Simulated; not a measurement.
# X-ray emission from the valence band of YAl₃

YAl₃ (space group Pm3̄m, No. 221), a = 4.240 Å. Computed with r²SCAN (a plane-wave cutoff of 500 eV and 8 × 8 × 8 k-points); the density of states was taken on 12 × 12 × 12 k-points. Each emission line was made from the density of states around the emitting atom, broadened by 0.8 eV (Gaussian, full width), by the core hole's lifetime and by 0.08 eV more for each eV of depth, for the lifetime of the hole that is left in the band, without transition matrix elements; energies count from the Fermi level, not from the core level.

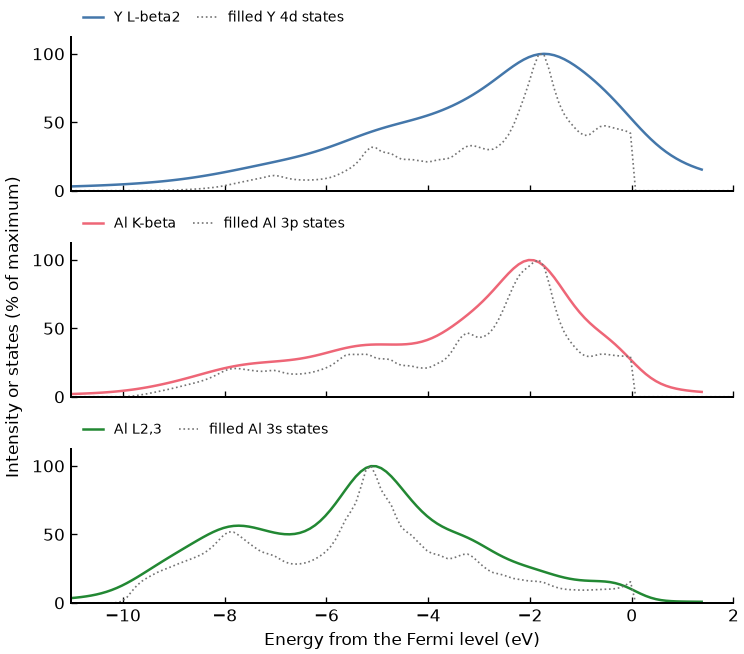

Maxima of at least 15 % of a line's height: Y L-beta2 at −1.7 eV; Al K-beta at −2.0 eV; Al L2,3 at −7.8 eV (56 %) and −5.1 eV (100 %). Each line shows only some of the states around its own atom: Y L-beta2 the d states of Y; Al K-beta the p states of Al; Al L2,3 the s and d states of Al (this run's projection holds Al 3s alone).

The run says nothing on whether this crystal structure is the stable one.

Run time: 3.3 s on 4 threads of AMD EPYC 9R14 (Zen 4), shared host (SCF, states at listed k-points, bands and DOS, r2SCAN, YAl3, 4 atoms, k-mesh 8×8×8, cutoff 500 eV, dense mesh 12×12×12).
